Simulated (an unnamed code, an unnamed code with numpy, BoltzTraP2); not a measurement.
# ZnO (zincite): band edges, effective masses and transport, part 2 of 3

Aim: where do the bands of ZnO (zincite) have their extrema, how heavy are electrons and holes, and what Seebeck coefficient follows?

unnamed code; DFT PBE, scalar-relativistic, plane waves, PAW.

So far, gap on the ground-state mesh (eV): step 2 (a first look on a coarse mesh) 0.803; step 3 (the cell as tabulated) 0.804; step 4 (bands over the whole zone) 0.804.

## 5. Curvature at the band edges

The curvature is taken from levels at small steps around each extremum, in 13 directions and at two step lengths.

Input file input.yaml:

```yaml
crystal:
  lattice:
    - [3.2493078425, 0.0, 0.0]
    - [-1.6246539213, 2.8139831364, 0.0]
    - [0.0, 0.0, 5.205709]
  atoms:
    - { symbol: Zn, position: [0.3333333333, 0.6666666667, 0.4989844651] }
    - { symbol: Zn, position: [0.6666666667, 0.3333333333, -0.0010155349] }
    - { symbol: O, position: [0.6666666667, 0.3333333333, 0.3800255349] }
    - { symbol: O, position: [0.3333333333, 0.6666666667, 0.8800255349] }
kpoints:
  mp_grid: { grid: [9, 9, 6] }
hamiltonian:
  xc: pbe
scf:
  occupations: { method: gaussian, width: 0.01 }
  n_extra_bands: 10
output:
  eigenvalues: true
  eigenstates:
    kpoints:
      - [0.0, 0.0, 0.0]
      - [0.004137147, -0.002068574, 0.0]
      - [0.0, 0.003582875, 0.0]
      - [0.0, 0.0, 0.006628115]
      - [0.002925405, 0.001070772, 0.0]
      - [0.002925405, -0.003996177, 0.0]
      - [0.002925405, -0.001462702, 0.004686785]
      - [0.002925405, -0.001462702, -0.004686785]
      [... 98 more points cut here ...]
checkpoint:
  read: start.run
  write: ck
  compress: false
  write_wavefunctions: false
  write_every: 100000
```

Run with:

```console
$ dft run input.yaml --threads 4 --pin off --max-ram 9216MiB --backend cpu --events-out ev --progress --plain --runs-dir out
```

Numbers of over 12 decimals in the logs are rounded to 6 here.

Log:

```text
[...]
Crystal: 4 atoms, lattice volume = 47.598 Å³
Basis set: ecut = 420 eV, 941 PW (Γ)
Bands: 28, of which v1, the nominal top of the filled ones, is band 18 counted from 1 (17 counted from 0)
Symmetry: 12 space group operations
[...]
k-points: 48 of 486 (time reversal used)
[...]
SCF iter   2: F=-7773.667299 eV  HF=-7773.667299 eV  |F-HF|=3.61e-9  |Δ(HF+E_count)|=   3.41e-8  Δρ=4.63e-6  dr2=2.63e-9  ethr=2.74e-11  ⟨swp⟩=3.9  Hψ=3868  notcnv=0
SCF 1 converged in 2 iterations: F = -7773.667299 eV  dr2 = 2.63e-9
[...]
SCF converged after 2 iterations
Free energy (F): -7773.667299 eV
[...]
Internal energy: -7773.667299 eV  (E = F + TS)
E sigma→0 (E₀):  -7773.667299 eV
Fermi energy:    7.626802 eV
[...]
--- Band table (eV; the first three rows and the last of 48) ---
  k-point 0: bands = [... 14 lower, 6.4320, 7.1373, 7.2250, 7.2250, 8.0285, 12.4426, 15.4797, 20.0965, ... 6 higher]
  k-point 1: bands = [... 14 lower, 6.4862, 6.5855, 7.1726, 7.1726, 8.6720, 12.2118, 15.6858, 20.0991, ... 6 higher]
  k-point 2: bands = [... 14 lower, 6.6337, 6.6337, 7.0305, 7.0305, 9.6769, 11.5851, 16.3014, 18.7690, ... 6 higher]
  k-point 47: bands = [... 14 lower, 4.5278, 4.5278, 6.0041, 6.0041, 15.2475, 15.2475, 15.2611, 15.2611, ... 6 higher]
```

Wall time 4.4 s (4 threads of Arm Neoverse V2, shared host); peak memory 0.37 GiB; 15 s of CPU time.

Numbers from this step:

```yaml
gap: 0.8036 eV
least_direct_gap_at_the_extrema: 0.8036 eV
```

Principal masses from central differences at 0.008 and 0.03 1/Å; none where several bands meet, where no mass tensor could be fitted or where the gap at the point is too small for a parabola. Band extrema:

```tsv
band	point	k1	k2	k3	valleys in the zone	degeneracy	E - E_VBM (eV)	direct gap there (eV)	m1 (m_e)	m2 (m_e)	m3 (m_e)	DOS mass of one valley (m_e)	conductivity mass (m_e)	non-parabolicity (1/eV)
conduction	Γ	0	0	0	1	1	0.8036	0.8036	0.145	0.145	0.148	0.146	0.146	-
valence	Γ	0	0	0	1	2	0	0.8036	-	-	-	-	-	-
```

Cartesian directions of the cell. Directional masses, by row:

```tsv
band	point	branch from the edge	offset from the edge (eV)	m along 100 (m_e)	m along 010 (m_e)	m along 001 (m_e)	m along 110 (m_e)	m along 101 (m_e)	m along 011 (m_e)	m along 111 (m_e)
conduction	Γ	1	0	0.145	0.145	0.148	0.145	0.146	0.146	0.146
valence	Γ	1	0	2.21	2.19	2.92	2.18	2.49	2.49	2.25
valence	Γ	2	0	0.161	0.161	2.92	0.161	0.307	0.307	0.236
valence	Γ	3	0.0877	2.24	2.24	0.163	2.24	0.304	0.304	0.429
```

The band alignment (eV, zero at the valence-band maximum):

```tsv
	energy (eV)
conduction Γ	0.80
valence Γ	0.00
valence Γ	0.00
valence Γ	-0.09
```

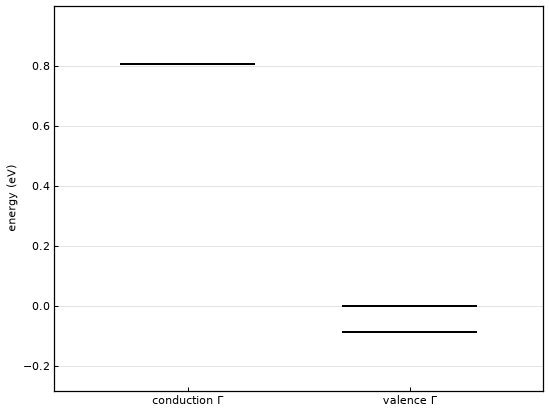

Band alignment.

The refined gap is 0.804 eV, within a few meV of the value on the ground-state mesh.

## 6. Transport from the interpolated bands

Boltzmann transport with one relaxation time: doping only moves the chemical potential, and τ drops out of the Seebeck and Hall coefficients.

This step: DFT PBE, scalar-relativistic, plane waves, PAW (unnamed code with numpy post-processing).

This step gave:

- hole density-of-states mass at 300 K: 2.97 m_e, all valleys
- electron density-of-states mass at 300 K: 0.154 m_e, all valleys; rough where light
- gap used: 0.8036 eV

Rigid bands, constant relaxation time; rows that the mesh does not resolve are left out; y agrees with x. Transport, by row, the first 40 of 45 rows:

```tsv
T (K)	doping (cm^-3, + holes)	mu - E_VBM (eV)	S x (uV/K)	S z (uV/K)	sigma/tau x (1/(Ω m s))	sigma/tau z (1/(Ω m s))	kappa_e/tau x (W/(m K s))	kappa_e/tau z (W/(m K s))	S² sigma/tau x (W/(m K² s))	S² sigma/tau z (W/(m K² s))	R_H, B along z (cm³/C)	Lorenz number (1e-8 V²/K²)	conductivity mass (m_e)	minority/majority carriers	mean S with tau ~ 1/DOS (uV/K)
300	-1.00e21	1.97	-10.1	-10.6	5.98e19	6.25e19	4.39e14	4.56e14	6.05e9	7.04e9	-0.00625	2.44	0.464	1.00e-34	-2.1
300	-3.00e20	1.47	-16.4	-16.3	2.47e19	2.54e19	1.81e14	1.85e14	6.65e9	6.73e9	-0.0209	2.43	0.339	8.60e-26	-2.6
300	-1.00e20	1.185	-28.7	-28.4	1.07e19	1.10e19	7.70e13	7.97e13	8.82e9	8.87e9	-0.0625	2.41	0.261	1.60e-20	-9.5
300	-3.00e19	0.9981	-53.9	-54.9	4.00e18	4.04e18	2.78e13	2.82e13	1.16e10	1.22e10	-0.209	2.32	0.211	7.30e-17	-23
300	-1.00e19	0.9002	-96.9	-99.1	1.52e18	1.51e18	9.89e12	9.83e12	1.43e10	1.48e10	-0.629	2.17	0.186	9.70e-15	-64.3
300	-1.00e18	0.7983	-255.4	-257	1.70e17	1.66e17	9.55e11	9.44e11	1.11e10	1.10e10	-6.25	1.88	0.167	5.00e-12	-210.9
300	-1.00e17	0.7338	-448.4	-450.4	1.73e16	1.68e16	9.46e10	9.30e10	3.47e9	3.41e9	-62.4	1.83	0.165	6.00e-10	-401.7
300	1.00e17	0.185	830.3	848.6	1.63e15	1.02e15	9.13e9	6.48e9	1.13e9	7.34e8	123	1.92	1.97	6.20e-10	776.8
300	1.00e18	0.1254	631.9	650.2	1.63e16	1.02e16	9.13e10	6.48e10	6.52e9	4.31e9	12.3	1.92	1.97	6.10e-12	578.5
300	3.00e18	0.0969	537.4	555.7	4.90e16	3.06e16	2.74e11	1.94e11	1.41e10	9.45e9	4.09	1.93	1.97	6.80e-13	484
300	1.00e19	0.0653	434.1	452.5	1.63e17	1.02e17	9.15e11	6.50e11	3.07e10	2.09e10	1.22	1.93	1.98	6.00e-14	381
300	3.00e19	0.0356	340.9	359.3	4.87e17	3.06e17	2.76e12	1.96e12	5.66e10	3.96e10	0.4	1.95	1.98	6.30e-15	288.2
300	1.00e20	0	242	260.6	1.60e18	1.03e18	9.33e12	6.65e12	9.36e10	6.97e10	0.113	2	2	4.80e-16	190.9
300	3.00e20	-0.0403	161	179.1	4.59e18	3.11e18	2.87e13	2.08e13	1.19e11	9.96e10	0.033	2.12	2.07	3.40e-17	112.7
300	1.00e21	-0.1061	96.8	109.5	1.39e19	1.06e19	9.51e13	7.35e13	1.30e11	1.27e11	0.00825	2.29	2.2	7.90e-19	58.3
600	-3.00e20	1.464	-33.7	-33.3	2.45e19	2.52e19	3.54e14	3.64e14	2.79e10	2.80e10	-0.0209	2.41	0.341	6.90e-13	-6.6
600	-1.00e20	1.176	-56.9	-57.2	1.05e19	1.08e19	1.46e14	1.50e14	3.39e10	3.55e10	-0.063	2.32	0.266	5.40e-10	-19.5
600	-3.00e19	0.9828	-103.3	-105	3.83e18	3.89e18	4.93e13	5.01e13	4.09e10	4.29e10	-0.211	2.14	0.219	7.60e-8	-54.9
600	-1.00e19	0.8737	-169	-171.3	1.42e18	1.42e18	1.69e13	1.70e13	4.04e10	4.16e10	-0.634	1.99	0.199	1.90e-6	-118.9
600	-3.00e18	0.7897	-259.3	-261.8	4.46e17	4.44e17	5.07e12	5.10e12	3.00e10	3.04e10	-2.11	1.9	0.19	3.20e-5	-207.5
600	-1.00e18	0.7263	-349.6	-352.2	1.51e17	1.50e17	1.69e12	1.70e12	1.85e10	1.86e10	-6.34	1.87	0.187	3.30e-4	-296.9
600	-1.00e17	0.6058	-537.8	-541.7	1.58e16	1.56e16	2.66e11	2.44e11	4.57e9	4.59e9	-60.9	2.74	-	0.032	-490
600	1.00e17	0.4285	480.9	387.2	2.01e15	1.61e15	7.45e11	6.94e11	4.65e8	2.42e8	-70	64.5	-	0.033	-734.9
600	1.00e18	0.3111	731.7	750.3	1.46e16	1.07e16	2.72e11	2.38e11	7.79e9	6.04e9	9.54	3.27	2.12	3.50e-4	256.6
600	3.00e18	0.2543	642.9	663.6	4.35e16	3.20e16	5.49e11	4.42e11	1.80e10	1.41e10	3.27	2.16	2.13	3.90e-5	523.4
600	1.00e19	0.1917	540	560.9	1.45e17	1.07e17	1.73e12	1.37e12	4.22e10	3.36e10	0.984	2.03	2.13	3.50e-6	474.5
600	3.00e19	0.1342	446	466.8	4.34e17	3.20e17	5.15e12	4.09e12	8.62e10	6.98e10	0.326	2.02	2.14	3.80e-7	385.6
600	1.00e20	0.0692	344.4	364.7	1.44e18	1.07e18	1.72e13	1.37e13	1.70e11	1.42e11	0.0964	2.03	2.14	3.20e-8	285.3
600	3.00e20	0.0049	255.5	274.6	4.24e18	3.23e18	5.15e13	4.13e13	2.77e11	2.44e11	0.031	2.05	2.17	3.10e-9	198.7
600	1.00e21	-0.0815	168.5	183.8	1.36e19	1.10e19	1.70e14	1.41e14	3.85e11	3.71e11	0.00878	2.1	2.22	1.80e-10	119.7
900	-3.00e20	1.454	-50.7	-50.3	2.43e19	2.50e19	5.15e14	5.31e14	6.23e10	6.33e10	-0.0211	2.36	0.345	2.00e-8	-11.5
900	-1.00e20	1.161	-84.2	-84.6	1.02e19	1.05e19	2.05e14	2.10e14	7.25e10	7.54e10	-0.0636	2.22	0.273	2.60e-6	-33.1
900	-3.00e19	0.9567	-145.3	-147	3.63e18	3.70e18	6.70e13	6.81e13	7.67e10	7.99e10	-0.213	2.05	0.231	1.20e-4	-86.6
900	-1.00e19	0.8305	-220.9	-223.2	1.31e18	1.32e18	2.32e13	2.35e13	6.40e10	6.60e10	-0.64	1.97	0.215	0.0018	-161.4
900	-3.00e18	0.7228	-311.9	-315	4.17e17	4.19e17	8.68e12	8.49e12	4.06e10	4.16e10	-2.08	2.29	0.207	0.024	-254.9
900	-1.00e18	0.6453	-372	-378.5	1.67e17	1.67e17	7.10e12	6.42e12	2.31e10	2.39e10	-5.16	4.58	-	0.17	-333.4
900	-1.00e17	0.5829	-360.6	-380.2	8.14e16	8.04e16	1.04e13	8.97e12	1.06e10	1.16e10	-9.9	13.6	-	0.82	-399.9
900	1.00e17	0.5672	-333.7	-360	6.92e16	6.79e16	1.18e13	1.02e13	7.70e9	8.80e9	-11.2	18.2	-	0.82	-416.6
900	1.00e18	0.5062	-56.2	-117.1	4.48e16	4.17e16	1.73e13	1.56e13	1.42e8	5.72e8	-11.4	42.5	-	0.17	-478
900	3.00e18	0.4334	425.5	387.8	5.32e16	4.51e16	1.49e13	1.46e13	9.62e9	6.78e9	-1.61	32.6	1.72	0.026	-519.7
```

Mean of the diagonal. The Seebeck coefficient by p-type doping:

```tsv
p-type doping (cm^-3)	300 K (μV/K)	600 K (μV/K)	900 K (μV/K)
1.0e17	836	450	-342
1.0e18	638	738	-76.5
3.0e18	544	650	413
1.0e19	440	547	573
3.0e19	347	453	510
1.0e20	248	351	411
3.0e20	167	262	319
1.0e21	101	174	223
```

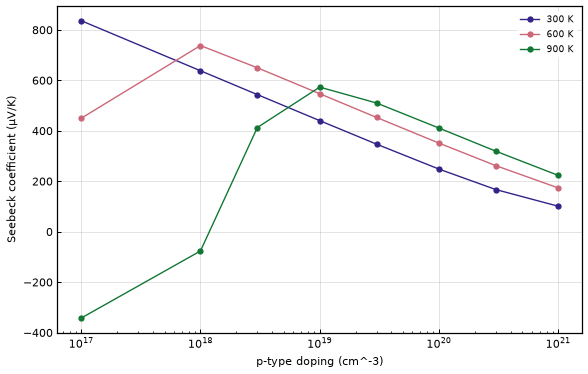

Seebeck coefficient against p-type doping.

Density of states against energy, zero at the valence-band maximum; read off at these points:

```tsv
energy (eV)	density of states (states/eV/cell)
-1.500	3.48
-1.250	5.97
-1.080	5.99
-1.000	4.98
-0.750	3.31
-0.500	2.11
-0.250	1.29
0.000	0.048
0.250	0
0.500	0
0.750	0
1.000	0.01
1.250	0.0285
1.500	0.043
1.750	0.0695
2.000	0.087
2.250	0.129
```

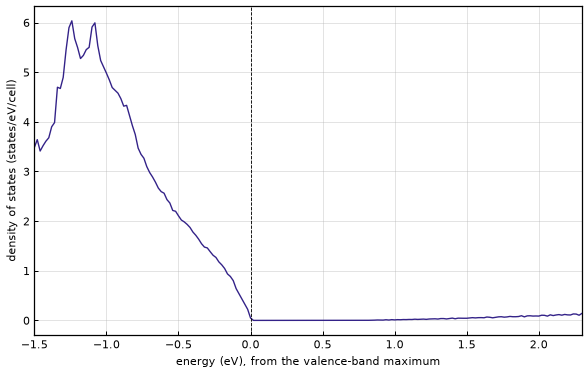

Density of states, plotted against energy.

The hot, lightly doped rows show conduction by both carriers. Its onset is set by the gap, which a semilocal level does not get right.

Settings: bands on 24×24×12 points, 2657 star functions (5 a point), sums on 135×135×72; no shift of the gap.

The thermal density-of-states mass of electrons, 0.15 mₑ, agrees with 0.15 mₑ from the curvature and the valley count.

## 7. BoltzTraP2

A public code on the same bands checks the own sums.

This step: DFT PBE, scalar-relativistic, plane waves, PAW; rigid bands, constant relaxation time (BoltzTraP2 26.3.1).

Run with:

```console
$ btp2 -vv -n 4 interpolate -m 3 -e -0.1 -E 0.1 boltztrap.boltztrap
$ btp2 -vv -n 4 integrate interpolation.bt2 300:801:250
```

Log:

```text
[... loader messages cut ...]
INFO    │ successfully loaded a VASP calculation
INFO    │ Fermi energy: 0.280280
INFO    │ Number of independent second-order linear response tensors: 2
INFO    │ Nvalence (before BANDANA) = 36.0
INFO    │ BANDANA output
INFO    │ 12 0.116070 0.183528 True
INFO    │ 13 0.127321 0.238362 True
INFO    │ 14 0.134255 0.251110 True
INFO    │ 15 0.166392 0.262291 True
INFO    │ 16 0.195479 0.265513 True
INFO    │ 17 0.200255 0.265513 True
INFO    │ 18 0.295043 0.560333 True
INFO    │ Nvalence (after BANDANA chops off low and high lying bands) = 12.0
INFO    │ there are 427 irreducible k points in the input
INFO    │ 1281 irreducible k points have been requested
INFO    │ 24 unique rotations
INFO    │ 30744 total k points in the sphere
INFO    │ 1552 irreducible k points have been generated
INFO    │ the interpolation took 0.505 s
INFO    │ about to save the results to <dir>
INFO    │ saving the results took 0.0625 s
INFO    │ successfully loaded a BT2 calculation
INFO    │ Fermi energy: 0.280280
INFO    │ sucessfully loaded interpolation.bt2
INFO    │ rebuilding the bands took 0.276 s
INFO    │ computing the DOS took 0.237 s
INFO    │ smoothing the DOS took 0.00057 s
INFO    │ Temperatures: [300. 550. 800.]
INFO    │ Fermi level from DFT: 0.280280
INFO    │ Refined Fermi level: 0.280231
INFO    │ Intrinsic chemical potential for each T: [0.28023062 0.28023062 0.28023062]
INFO    │ Chemical potentials: [0.13952623 0.14000078 0.14047533 0.14094988 0.14142444 0.14189899
INFO    │  ...
INFO    │ computing the FD moments took 0.24 s
INFO    │ trace output file: interpolation.trace
INFO    │ conductivity/seebeck output file: interpolation.condtens
INFO    │ Hall coefficient output file: interpolation.halltens
INFO    │ JSON output file: interpolation.btj
```

Run time: 4.7 s. Hardware: 4 threads; peak memory 0.48 GiB; 5.2 s of CPU time.

[end of part 2 of 3]

[Launcher and loader lines and one remark on files are left out of these logs.]

[Logs are printed without paths, hosts, clocks, repeated set-up lines and the standing remarks that a program may print on its own settings, such as how far it seeks lower states.]

[Hosts, paths, dates, database ids (printed as entryN), source tags and the programs' standing remarks are cut or masked in the printed files.]
